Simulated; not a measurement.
# BP: stress in a strained cell

BP is deformed so: zz strain of -1 %. What stress and forces result, by LAPW, PAW and all-electron datasets made for the crystal?

Computed with an electronic-structure code (DFT LDA, scalar-relativistic, unless a step's input says otherwise).

**1. The system as given**

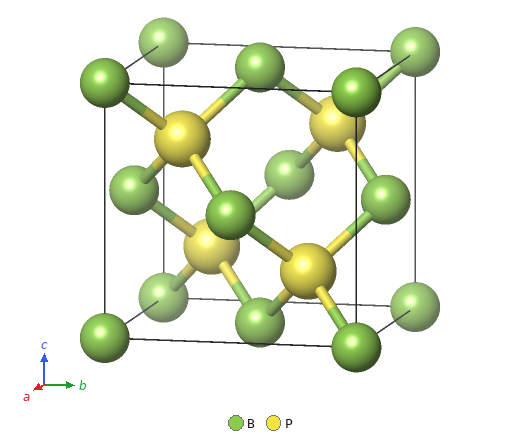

The starting structure, seen slightly off an axis (boron green, phosphorus yellow). Atoms on the faces are drawn again on the opposite ones. The cell drawn here is the conventional one.

Coordinates:

```xyz
2
Lattice="0.0000 2.2690 2.2690 2.2690 0.0000 2.2690 2.2690 2.2690 0.0000" Properties=species:S:1:pos:R:3 pbc="T T T"
B     0.0000    0.0000    0.0000
P     3.4035    3.4035    3.4035
```

Atoms are numbered in the order of the input: B1, P2.

**2. The deformed structure**

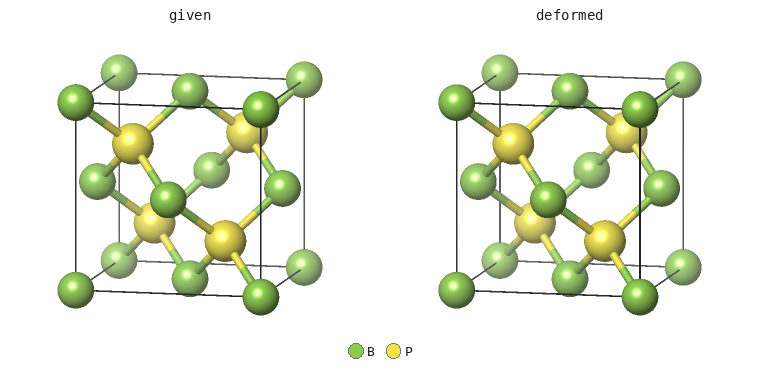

Given and deformed, at one scale.

Space group F-43m before, I-4m2 after.

**3. LAPW, all electrons**

input.yaml reads:

```yaml
crystal:
  lattice:
    - [0.0, 2.269, 2.24631]
    - [2.269, 0.0, 2.24631]
    - [2.269, 2.269, 0.0]
  atoms:
    - { symbol: B, position: [0.0, 0.0, 0.0] }
    - { symbol: P, position: [0.75, 0.75, 0.75] }
kpoints:
  mp_grid: { grid: [15, 15, 15] }
  band_path:
    path:
      - [0.0, 0.0, 0.0]
      - [0.0, 0.5, 0.5]
      - [0.25, 0.75, 0.5]
      - [0.0, 0.5, 0.0]
      - [0.0, 0.0, 0.0]
      - [0.5, 0.5, 0.0]
      - [0.3775380063, 0.6224619937, 0.0]
      - [-0.3775380063, 0.3775380063, 0.0]
      - [0.0, 0.0, 0.0]
    npoints: 5
scf:
  occupations: { method: fermi_dirac, width: 0.05 }
hamiltonian:
  xc: lda
  pseudopotentials: { kind: all_electron, lapw: { basis_error: 0.001 } }
output:
  forces: true
  stress: true
  eigenvalues: true
```

Started as:

```
$ dft run input.yaml --threads 1 --pin off --max-ram 3072MiB --backend cpu --events-out ev --progress --plain --runs-dir out
```

What it wrote (excerpt; [...] marks lines left out):

```text
LAPW: plane waves up to 8.656 Å⁻¹, error target 1.0e-3 eV per atom; small_component_spin mean_spin; B in spheres of 0.906 Å, 5 of its electrons in bands, Dirac shells []; P in spheres of 1.052 Å, 13 of its electrons in bands, Dirac shells []
[...]
Pseudopotentials: kind: all_electron
Pseudopotential: B, LAPW, valence charge 5, Koelling and Harmon's equation, gaussian nucleus
Pseudopotential: P, LAPW, valence charge 13, Koelling and Harmon's equation, gaussian nucleus
Functional definition: SPW92
[...]
Crystal: 2 atoms, lattice volume = 23.130 Å³
Basis set: ecut = 285.4843181093809 eV, 259 PW (Γ), exchange–correlation at level 2
Bands: 13, of which v1, the nominal top of the filled ones, is band 9 counted from 1 (8 counted from 0)
Symmetry: 8 space group operations
Space group: I-4m2 (ITA 119), of the structure as read, at distance tolerance 2.8e-5 Å
k-points: 288 of 3375 (time reversal used)
[...]
SCF iter   1: F=—  HF=-9951.131632 eV  |F-HF|=—  |Δ(HF+E_count)|=         —  Δρ=8.98e-2  dr2=2.11e0  ethr=1.17e-2  ⟨swp⟩=2.0  Hψ=27909  notcnv=0
[...]
the basis was enlarged: its passes take 3.4 MiB over the memory plan, 1 of 1 planned eigensolver slots
[...]
SCF iter   6: F=-9950.316430 eV  HF=-9950.316430 eV  |F-HF|=3.44e-10  |Δ(HF+E_count)|=   5.25e-8  Δρ=9.42e-6  dr2=9.68e-9  ethr=1.31e-8  ⟨swp⟩=2.4  Hψ=9363  notcnv=0
[...]
NSCF: frozen V_eff on 41 k-points
SCF converged after 6 iterations
Free energy (F): -9950.316430 eV
[...]
E sigma→0 (E₀):  -9950.316430 eV
Entropy (-TS):   -0.000000 eV (-0.000 meV/atom)
Fermi energy:    10.708547 eV
[...]
--- Forces (eV/Å), atoms counted from 1 ---
  atom   1  B     -0.00000000    -0.00000000     0.00000000
  atom   2  P      0.00000000    -0.00000000     0.00000000
[...]
--- Stress (GPa, compression-positive) ---
       -4.542126       0.000000       0.000000
        0.000000      -4.542126       0.000000
        0.000000       0.000000      -1.870555
  P = ⅓ Tr σ = -3.6516 GPa (-36.516 kbar)
--- Band table (eV; the first three rows and the last of 288) ---
  k-point 0: bands = ["-160.5992", "-157.1907", "-108.5332", "-108.5322", "-108.5322", "-5.3415", "10.1099", "10.1099", "10.2071", "13.4989", "13.5546", "13.5546", "17.6465"]
[...]
```

Wall time 40 s (1 thread of Arm Neoverse V1, shared host); peak memory 0.42 GiB.

In short: pressure -3.65 GPa; gap 1.03 eV, indirect from Γ to Γ–M.

**4. PAW on the default files**

input.yaml reads:

```yaml
crystal:
  lattice:
    - [0.0, 2.269, 2.24631]
    - [2.269, 0.0, 2.24631]
    - [2.269, 2.269, 0.0]
  atoms:
    - { symbol: B, position: [0.0, 0.0, 0.0] }
    - { symbol: P, position: [0.75, 0.75, 0.75] }
kpoints:
  mp_grid: { grid: [15, 15, 15] }
scf:
  occupations: { method: fermi_dirac, width: 0.05 }
hamiltonian:
  xc: lda
  pseudopotentials: { kind: paw }
output:
  forces: true
  stress: true
  eigenvalues: true
  efg: { contact_densities: true }
```

Started as:

```
$ dft run input.yaml --threads 1 --pin off --max-ram 3072MiB --backend cpu --events-out ev --progress --plain --runs-dir out
```

What it wrote (excerpt; [...] marks lines left out):

```text
[...]
Pseudopotentials: kind: paw
Pseudopotential: B, paw, valence charge 3, recommended cutoff 420 eV (normal)
Pseudopotential: P, paw, valence charge 5, recommended cutoff 420 eV (normal)
[... 1 set-up line as earlier in the session ...]
[...]
Crystal: 2 atoms, lattice volume = 23.130 Å³
Basis set: ecut = 420 eV, 459 PW (Γ)
Bands: 8, of which v1, the nominal top of the filled ones, is band 4 counted from 1 (3 counted from 0)
[... 2 set-up lines as earlier in the session ...]
k-points: 288 of 3375 (time reversal used)
[...]
SCF iter   1: F=—  HF=-876.632197 eV  |F-HF|=—  |Δ(HF+E_count)|=         —  Δρ=5.35e-3  dr2=5.35e-3  ethr=1.77e-3  ⟨swp⟩=6.1  Hψ=21641  notcnv=0
[...]
SCF iter   6: F=-876.631010 eV  HF=-876.631010 eV  |F-HF|=5.42e-9  |Δ(HF+E_count)|=   6.79e-8  Δρ=5.54e-6  dr2=7.95e-9  ethr=1.25e-9  ⟨swp⟩=6.8  Hψ=12956  notcnv=0
[...]
Entropy (-TS):   -0.000000 eV (-0.000 meV/atom)
Fermi energy:    9.757750 eV
[...]
--- Forces (eV/Å), atoms counted from 1 ---
  atom   1  B     -0.00000000     0.00000000     0.00000000
  atom   2  P      0.00000000     0.00000000     0.00000000
[...]
--- Stress (GPa, compression-positive) ---
       -4.525980       0.000000       0.000000
       -0.000000      -4.525980       0.000000
       -0.000000       0.000000      -1.855583
  P = ⅓ Tr σ = -3.6358 GPa (-36.358 kbar)
--- PAW observables at the nuclei: V_zz in 10²¹ V/m², potentials from the cell's mean, atoms counted from 1 ---
  atom   1  B  V_zz =    -0.011151   η = 0.0000   by run symmetry: allowed
            electrostatic potential = -326.325575 V   contact ρ = 475.357009 e/Å³
  atom   2  P  V_zz =    -0.048198   η = 0.0000   by run symmetry: allowed
            electrostatic potential = -1495.990075 V   contact ρ = 15875.664619 e/Å³
--- Band table (eV; the first three rows and the last of 288) ---
  k-point 0: bands = ["-6.2920", "9.1599", "9.1599", "9.2571", "12.5477", "12.6034", "12.6034", "16.6946"]
[...]
```

It took 6.7 s on 1 thread of Arm Neoverse V1, shared host; peak memory 0.37 GiB.

Result: pressure -3.64 GPa; gap on the k mesh 1.02 eV (an odd mesh misses the zone boundary); Vzz B1 -0.01 (η = 0.00), P2 -0.05 (η = 0.00) (10²¹ V/m²).

**5. All-electron PAW on datasets made for the crystal**

input.yaml: that of step 4 with these lines changed.

```diff
@@ -14,3 +14,3 @@
   xc: lda
-  pseudopotentials: { kind: paw }
+  pseudopotentials: { kind: all_electron, datasets: crystal }
 output:
```

Started as:

```
$ dft run input.yaml --threads 1 --pin off --max-ram 3072MiB --backend cpu --events-out ev --progress --plain --runs-dir out
```

What it wrote (excerpt; [...] marks lines left out):

```text
[...]
[... 1 set-up line as earlier in the session ...]
Pseudopotential: B, paw, valence charge 3, recommended cutoff 300 eV (normal), Koelling and Harmon's equation, gaussian nucleus
Pseudopotential: P, paw, valence charge 13, recommended cutoff 300 eV (normal), Koelling and Harmon's equation, gaussian nucleus
[... 1 set-up line as earlier in the session ...]
[...]
Crystal: 2 atoms, lattice volume = 23.130 Å³
Basis set: ecut = 300 eV, 283 PW (Γ)
Bands: 8, of which v1, the nominal top of the filled ones, is band 4 counted from 1 (3 counted from 0)
[... 2 set-up lines as earlier in the session ...]
k-points: 288 of 3375 (time reversal used)
[...]
SCF iter   1: F=—  HF=-9950.895072 eV  |F-HF|=—  |Δ(HF+E_count)|=         —  Δρ=9.52e-2  dr2=2.26e0  ethr=2.56e-2  ⟨swp⟩=2.1  Hψ=13704  notcnv=0
[...]
--- Forces (eV/Å), atoms counted from 1 ---
  atom   1  B     -0.00000000     0.00000000     0.00000000
  atom   2  P      0.00000000     0.00000000     0.00000000
[...]
--- Stress (GPa, compression-positive) ---
       -4.550499       0.000000       0.000000
        0.000000      -4.550499       0.000000
       -0.000000       0.000000      -1.878610
  P = ⅓ Tr σ = -3.6599 GPa (-36.599 kbar)
  It holds what live shells' own plane waves past their cutoff add
--- PAW observables at the nuclei: V_zz in 10²¹ V/m², potentials from the cell's mean, atoms counted from 1 ---
  atom   1  B  V_zz =    -0.009755   η = 0.0000   by run symmetry: allowed
            electrostatic potential = -324.341791 V   contact ρ = 475.388034 e/Å³
  atom   2  P  V_zz =    -0.047652   η = 0.0000   by run symmetry: allowed
            electrostatic potential = -1492.685927 V   contact ρ = 15888.359484 e/Å³
--- Band table (eV; the first three rows and the last of 288) ---
  k-point 0: bands = ["-5.3415", "10.1098", "10.1098", "10.2071", "13.4988", "13.5546"]
[...]
```

It took 19 s on 1 thread of Arm Neoverse V1, shared host; peak memory 0.55 GiB.

In short: pressure -3.66 GPa; gap on the k mesh 1.03 eV (an odd mesh misses the zone boundary); Vzz B1 -0.01 (η = 0.00), P2 -0.05 (η = 0.00) (10²¹ V/m²).

**6. Side by side**

Stress (GPa, compression positive):

```csv
method,xx,yy,zz,yz,xz,xy
LAPW,-4.54,-4.54,-1.87,0.00,0.00,0.00
PAW,-4.53,-4.53,-1.86,0.00,0.00,0.00
crystal datasets,-4.55,-4.55,-1.88,0.00,0.00,0.00
```

| method | pressure (GPa) | gap on the k mesh (eV) | Vzz B1 (10²¹ V/m²) | Vzz P2 (10²¹ V/m²) | SCF cycles, all passes |
| --- | --- | --- | --- | --- | --- |
| LAPW | -3.65 | 1.03 | – | – | 6 |
| PAW | -3.64 | 1.02 | -0.01 | -0.05 | 6 |
| crystal datasets | -3.66 | 1.03 | -0.01 | -0.05 | 7 |

**7. Outcome**

```
                                 quantity                                              value
                                 pressure  LAPW -3.65, PAW -3.64, crystal datasets -3.66 GPa
largest shear or deviatoric stress (LAPW)                                           1.78 GPa
```

What this shows: The largest part of the stress beyond the pressure is 1.78 GPa in size, in the zz component; the atoms are carried along and not relaxed. No run of the undeformed cell stands beside it, so the pressure holds what the given cell had before the change. PAW: stress within 0.02 GPa of LAPW. Crystal datasets: stress within 0.01 GPa of LAPW.
